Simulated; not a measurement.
# GaN (F-43m):V_N-V_Ga, thermodynamic levels from a 54-atom cell, part 2 of 2

Charge states of V_N-V_Ga in GaN (F-43m), set against the band edges. Model: a cell of 54 host atoms with 1 N and 1 Ga taken out.

Place-levels on r2SCAN runs: charge-transition levels and formation energies with image-charge correction and potential alignment at the atomic sites; PAW set soft_1.

So far: The structure; The runs of each charge state.

### Step 3. Levels against the band edges, r2SCAN

A charged cell interacts with its images and the background, and its potential has another zero than the host's. place-levels removes the first by a point-charge model, screened by the static dielectric constant since the ions have relaxed around the charge, and the second by comparing potentials at atoms far from the defect.

The host is a run of the defect-free crystal in the same cutoffs, grids and k-points, so that basis and sampling errors cancel in part in the differences. The host is run in a cell of 2 atoms on a matching mesh. Its band edges are searched through the zone by a band path, so the gap is smaller than, or equal to, that on the mesh. Chemical potentials are energies per atom of N (N2 molecule) and Ga (alpha-Ga (Cmce)), run with the same functional and cutoff.

Input file levels.point.yaml:

```yaml
host:
  run: host.point.run
states: [qm2.point.run, qm2_M2.point.run, qm1_M1.point.run, q0.point.run, q0_M2.point.run, qp1_M1.point.run, qp2.point.run, qp2_M2.point.run]
geometry_from:
  qm2.point.run: qm2.relax.run
  qm2_M2.point.run: qm2_M2.relax.run
  qm1_M1.point.run: qm1_M1.relax.run
  q0.point.run: q0.relax_smeared.run
  q0_M2.point.run: q0_M2.relax.run
  qp1_M1.point.run: qp1_M1.relax.run
  qp2.point.run: qp2.relax.run
  qp2_M2.point.run: qp2_M2.relax.run
  host.point.run: host.relax.run
chemical_potentials:
  "N":
    energy: -384.814403
    dataset: "<sha256 of the dataset>"
  Ga:
    energy: -3790.270342
    dataset: <sha256 of the dataset>
epsilon: 6.0
static_epsilon: 10.56
vertical:
  - { from: qm2.point.run, to: qm2.point_neutral.run }
  - { from: qm2_M2.point.run, to: qm2_M2.point_neutral.run }
  - { from: qm1_M1.point.run, to: qm1_M1.point_neutral.run }
  - { from: qp1_M1.point.run, to: qp1_M1.point_neutral.run }
  - { from: qp2.point.run, to: qp2.point_neutral.run }
  - { from: qp2_M2.point.run, to: qp2_M2.point_neutral.run }
```

The run is started by

```bash
dft place-levels levels.point.yaml -- --threads 8 --pin off --max-ram 15073MiB
```

Output:

```text
[... repeated set-up lines and file paths are left out, and long positions are rounded to six places ...]
(+2/+1) 0.157 eV above the valence edge, 2.011 eV under the conduction edge
(+1/0) 0.704 eV above the valence edge, 1.464 eV under the conduction edge
(0/-1) 1.047 eV above the valence edge, 1.121 eV under the conduction edge
(-1/-2) 1.598 eV above the valence edge, 0.571 eV under the conduction edge
formation energy of charge +2: +7.091 eV with the Fermi level at the valence edge
formation energy of charge +1: +7.248 eV with the Fermi level at the valence edge
formation energy of charge 0: +7.952 eV with the Fermi level at the valence edge
formation energy of charge -1: +9.000 eV with the Fermi level at the valence edge
formation energy of charge -2: +10.597 eV with the Fermi level at the valence edge
vertical -2 to 0: no energy, since no alignment is typed
  the change from vertical[0].from (qm2.point.run) to vertical[0].to (qm2.point_neutral.run): by its potential at epsilon 6 it stands at 0.401 0.400 0.743, with an rms radius of about 2.5 Å (1.5 1.5 1.2 Å across the planes of the cell's vectors); [...]
vertical -2 to 0: no energy, since no alignment is typed
  the change from vertical[1].from (qm2_M2.point.run) to vertical[1].to (qm2_M2.point_neutral.run): by its potential at epsilon 6 it stands at 0.440 0.433 0.554, with an rms radius of about 2.9 Å (1.7 1.3 1.9 Å across the planes of the cell's vectors); [...]
vertical -1 to 0: no energy, since no alignment is typed
  the change from vertical[2].from (qm1_M1.point.run) to vertical[2].to (qm1_M1.point_neutral.run): by its potential at epsilon 6 it stands at 0.425 0.424 0.731, with an rms radius of about 2.6 Å (1.5 1.5 1.6 Å across the planes of the cell's vectors); [...]
vertical +1 to 0: no energy, since no alignment is typed
  the change from vertical[3].from (qp1_M1.point.run) to vertical[3].to (qp1_M1.point_neutral.run): by its potential at epsilon 6 it stands at 0.367 0.368 0.740, with an rms radius of about 2.1 Å (1.5 1.5 0.0 Å across the planes of the cell's vectors); [...]
vertical +2 to 0: no energy, since no alignment is typed
  the change from vertical[4].from (qp2.point.run) to vertical[4].to (qp2.point_neutral.run): by its potential at epsilon 6 it stands at 0.392 0.392 0.744, with an rms radius of about 2.2 Å (1.6 1.6 0.4 Å across the planes of the cell's vectors); [...]
vertical +2 to 0: no energy, since no alignment is typed
  the change from vertical[5].from (qp2_M2.point.run) to vertical[5].to (qp2_M2.point_neutral.run): by its potential at epsilon 6 it stands at 0.364 0.363 0.739, with an rms radius of about 1.9 Å (1.4 1.4 0.0 Å across the planes of the cell's vectors); [...]
  edges by r2scan, gap 2.168 eV; the host is sampled to repeats of 19.08 Å
  the defect's cells are sampled to repeats of 19.08 Å, like sampling
  charge +2: -108598.8818 eV with its correction of -0.401 eV, at epsilon 10.56, aligned at sites: -0.6640 eV, mean over 16 atomic sites at or beyond 4.77 Å from the defect at [0.3750, 0.3750, 0.5417], with -0.000000 for the charge's moments and without [...]
  charge +1: -108589.2751 eV with its correction of -0.416 eV, at epsilon 10.56, aligned at sites: -0.6481 eV, mean over 16 atomic sites at or beyond 4.77 Å from the defect at [0.3750, 0.3750, 0.5417], with -0.000000 for the charge's moments and without [...]
  charge 0: +0.000 eV for its dipole among its images, +0.114 omitted
  charge -1: -108568.6246 eV with its correction of +0.826 eV, at epsilon 10.56, aligned at sites: -0.5943 eV, mean over 16 atomic sites at or beyond 4.77 Å from the defect at [0.3750, 0.3750, 0.5417], with -0.000000 for the charge's moments and without [...]
  charge -2: -108557.5771 eV with its correction of +2.051 eV, at epsilon 10.56, aligned at sites: -0.5623 eV, mean over 16 atomic sites at or beyond 4.77 Å from the defect at [0.3750, 0.3750, 0.5417], with -0.000000 for the charge's moments and without [...]
  charge +2: states[6] (qp2.point.run) stands 0.432 eV higher, with a moment of 0.00 μB against 2.00
  charge 0: states[3] (q0.point.run) stands 0.134 eV higher, with a moment of 0.00 μB against 2.00
  charge -2: states[1] (qm2_M2.point.run) stands 1.871 eV higher, with a moment of 2.00 μB against 0.00
  of states[7] (qp2_M2.point.run): it parts from the run at its places by a charge that spreads by about 1.4 Å along one vector (1.3 Å or more is wide), by its potential at epsilon 6, taken for that of held ions (one typed too small widens it), where the cell [...]
  of states[5] (qp1_M1.point.run): it parts from the run at its places by a charge that spreads by about 1.5 Å along one vector (1.3 Å or more is wide), by its potential at epsilon 6, taken for that of held ions (one typed too small widens it), where the cell [...]
  of states[4] (q0_M2.point.run): the far atoms show a dipole or second moment of the defect's charge, for which the correction takes or leaves out 0.114 eV: further moments aren't read, and the relaxed atoms' own pattern can pass for one, so compare a larger [...]
  of states[2] (qm1_M1.point.run): it parts from the run at its places by a charge that spreads by about 1.6 Å along one vector (1.3 Å or more is wide), by its potential at epsilon 6, taken for that of held ions (one typed too small widens it), where the cell [...]
  of states[0] (qm2.point.run): it parts from the run at its places by a charge that spreads by about 1.5 Å along one vector (1.3 Å or more is wide), by its potential at epsilon 6, taken for that of held ions (one typed too small widens it), where the cell [...]
  of states[6] (qp2.point.run): it parts from the run at its places by a charge that spreads by about 1.6 Å along one vector (1.3 Å or more is wide), by its potential at epsilon 6, taken for that of held ions (one typed too small widens it), where the cell [...]
  of states[3] (q0.point.run): the far atoms show a dipole or second moment of the defect's charge, for which the correction takes or leaves out 2.402 eV: further moments aren't read, and the relaxed atoms' own pattern can pass for one, so compare a larger [...]
  of states[1] (qm2_M2.point.run): it parts from the run at its places by a charge that spreads by about 1.9 Å along one vector (1.3 Å or more is wide), by its potential at epsilon 6, taken for that of held ions (one typed too small widens it), where the cell [...]
  of vertical[0].from (qm2.point.run): its displacements don't fall off away from the defect: farther atoms stand 0.019 Å off the host's places. [...]
  vertical[0].to (qm2.point_neutral.run): levels filled in part (TS 0.008 eV): its energy is of no whole electron's
  of vertical[0].to (qm2.point_neutral.run): its displacements don't fall off away from the defect: farther atoms stand 0.019 Å off the host's places. [...]
  of vertical[1].from (qm2_M2.point.run): its displacements don't fall off away from the defect: farther atoms stand 0.024 Å off the host's places. [...]
  of vertical[1].to (qm2_M2.point_neutral.run): its displacements don't fall off away from the defect: farther atoms stand 0.024 Å off the host's places. [...]
  of vertical[2].from (qm1_M1.point.run): its displacements don't fall off away from the defect: farther atoms stand 0.011 Å off the host's places. [...]
  vertical[2].to (qm1_M1.point_neutral.run): levels filled in part (TS 0.008 eV): its energy is of no whole electron's
  of vertical[2].to (qm1_M1.point_neutral.run): its displacements don't fall off away from the defect: farther atoms stand 0.011 Å off the host's places. [...]
  of vertical[3].from (qp1_M1.point.run): its displacements don't fall off away from the defect: farther atoms stand 0.018 Å off the host's places. [...]
  of vertical[3].to (qp1_M1.point_neutral.run): its displacements don't fall off away from the defect: farther atoms stand 0.018 Å off the host's places. [...]
  of vertical[4].from (qp2.point.run): it parts from the run at its places by a charge that spreads by about 1.6 Å along one vector (1.3 Å or more is wide), by its potential at epsilon 6, taken for that of held ions (one typed too small widens it), where the [...]
  of vertical[5].from (qp2_M2.point.run): its displacements don't fall off away from the defect: farther atoms stand 0.011 Å off the host's places. [...]
  vertical[5].to (qp2_M2.point_neutral.run): levels filled in part (TS 0.001 eV): its energy is of no whole electron's
  of vertical[5].to (qp2_M2.point_neutral.run): its displacements don't fall off away from the defect: farther atoms stand 0.011 Å off the host's places. [...]
```

The job ended after 0.71 s (8 threads of Arm Neoverse V2, shared host).

Levels between the charges placed, in eV above the valence top:

|  | gap (eV) | (+2/+1) | (+1/0) | (0/−1) | (−1/−2) |
| --- | --- | --- | --- | --- | --- |
| r2SCAN | 2.17 | 0.16 | 0.70 | 1.05 | 1.60 |

Corrections by state:

```
charge  moment (μB)  image terms and alignment (eV)  band filling (eV)  ε used  over the lowest of its charge, as the program ranks them, band filling apart (eV)
    +2          2.0                          -0.401                  -   10.56                                                                              0.000
    +1          1.0                          -0.416                  -   10.56                                                                              0.000
     0          2.0                           0.000                  -       -                                                                              0.000
    −1          1.0                           0.826                  -   10.56                                                                              0.000
    −2          0.0                           2.051                  -   10.56                                                                              0.000
    +2          0.0                          -0.502                  -   10.56                                                                              0.432
     0          0.0                           0.000                  -       -                                                                              0.134
    −2          2.0                           2.036                  -   10.56                                                                              1.871
```

The charged structures listed were also run neutral, and place-levels reads from each pair, by the potential or the spins, how wide the charge is by which they differ; that can be the carrier of either run.

| charge | rms radius (Å) | spread where it is widest against the cell (Å) | wide from (Å) | reading |
| --- | --- | --- | --- | --- |
| +2 | 1.9 | 1.36 | 1.35 | wide |
| +1 | 2.1 | 1.48 | 1.35 | wide |
| −1 | 2.6 | 1.55 | 1.35 | wide |
| −2 | 2.5 | 1.54 | 1.35 | wide |

The neutral runs of these pairs need not share the spin of the lowest neutral state, and very wide values only mean spread over the cell.

From the program's caveats on the states, each cut to its opening words:

- charge +2 (2 μB): it parts from the run at its places by a charge that spreads by about 1.4 Å along one vector (1.3 Å or more is wide), by its potential at epsilon 6, taken for [...]
- charge +2 (2 μB): its alignment with the host at atomic sites is doubtful: the mean over the far sites moves by -0.0723 eV from their farther parts to their nearer, more than [...]
- charge +2 (2 μB): the far atoms show a dipole or second moment of the defect's charge, for which the correction takes or leaves out 0.698 eV: further moments aren't read, and [...]
- charge +2 (2 μB), −1 (1 μB): its displacements don't fall off away from the defect: farther atoms stand 0.011 Å off the host's places
- charge +2 (2 μB), +1 (1 μB), 0 (2 μB), −1 (1 μB), −2 (2 μB): flagged: stability check not made
- charge +1 (1 μB), −2: it parts from the run at its places by a charge that spreads by about 1.5 Å along one vector (1.3 Å or more is wide), by its potential at epsilon 6, taken for [...]
- charge +1 (1 μB): the far atoms show a dipole or second moment of the defect's charge, for which the correction takes or leaves out 1.281 eV: further moments aren't read, and [...]
- charge +1 (1 μB): its displacements don't fall off away from the defect: farther atoms stand 0.018 Å off the host's places
- charge 0 (2 μB): the far atoms show a dipole or second moment of the defect's charge, for which the correction takes or leaves out 0.114 eV: further moments aren't read, and [...]
- charge −1 (1 μB), +2: it parts from the run at its places by a charge that spreads by about 1.6 Å along one vector (1.3 Å or more is wide), by its potential at epsilon 6, taken for [...]
- charge −1 (1 μB): the far atoms show a dipole or second moment of the defect's charge, for which the correction takes or leaves out 0.302 eV: further moments aren't read, and [...]
- charge −2: the far atoms show a dipole or second moment of the defect's charge, for which the correction takes or leaves out 0.996 eV: further moments aren't read, and [...]
- charge −2: its displacements don't fall off away from the defect: farther atoms stand 0.019 Å off the host's places
- charge +2: its alignment with the host at atomic sites is doubtful: the mean over the far sites moves by -0.0896 eV from their farther parts to their nearer, more than [...]

Chemical potentials of the elements' reference phases, run alike. Formation energy by charge state (elemental references; gap 2.17 eV):

```
charge  at valence top (eV)  at conduction bottom (eV)  correction included (eV)
    +2                 7.09                      11.43                     -0.40
    +1                 7.25                       9.42                     -0.42
     0                 7.95                       7.95                      0.00
    −1                 9.00                       6.83                      0.83
    −2                10.60                       6.26                      2.05
```

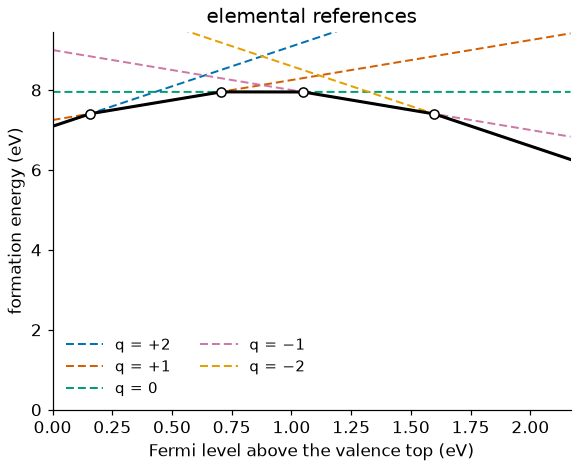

Formation energy against Fermi level; the thick line follows the lowest charge state and circles mark the transition levels.

### Step 4. What came out

```json
{"gap of the host": "2.17 eV (r2SCAN)", "level (plus 2/plus 1)": "0.16 eV above the valence top", "level (plus 1/0)": "0.70 eV above the valence top", "level (0/minus 1)": "1.05 eV above the valence top", "level (minus 1/minus 2)": "1.60 eV above the valence top", "lowest of the charges placed, just above the valence top (0.02 eV)": "+2", "lowest of the charges placed, just below the conduction bottom (0.02 eV)": "−2", "lowest formation energy at mid-gap of the charges run, elemental references": "7.92 eV"}
```

What this shows: Of the charges placed (−2, −1, 0, +1 and +2), the lowest changes at 0.16 eV (+2/+1), 0.70 eV (+1/0), 1.05 eV (0/−1) and 1.60 eV (−1/−2) above the valence top, in a gap of 2.17 eV. (−1/−2) lies nearer to a band edge than the share of the finite-size correction in it (1.23 eV), and that correction holds for a localised charge alone. Charges above +2 and below −2 were not placed, so these runs say nothing of levels that involve them. States placed: +2 at 2 μB and 0 μB; +1 at 1 μB; 0 at 2 μB and 0 μB; −1 at 1 μB; −2 at 0 μB and 2 μB. Other spin states or structures, where not listed, weren't placed. Corrections reach 2.1 eV, so the cell is small for these charges and their levels are rough. The program doubts the alignment of potentials for at least one state, a sign that the cell is small. Limits: r2SCAN makes the gap too small and tends to spread out bound carriers; where a gas molecule sets a chemical potential or the host's formation energy, its binding is uncorrected.

[Logs are printed without paths, hosts, clocks, repeated set-up lines and the standing remarks that a program may print on its own settings, such as how far it seeks lower states.]

[Hosts, paths, dates, database ids (printed as entryN), source tags and the programs' standing remarks are cut or masked in the printed files.]

[Where a table of states has a column of steps, it counts the stored structures, which are thinned; the runs took as many ionic steps or more.]

[A defect's name tells the site on which it was built; relaxed atoms can leave that site.]

[For some hosts the program warned that the k-mesh of the response run may be too coarse for force constants and the static dielectric constant; such warnings are not shown here.]
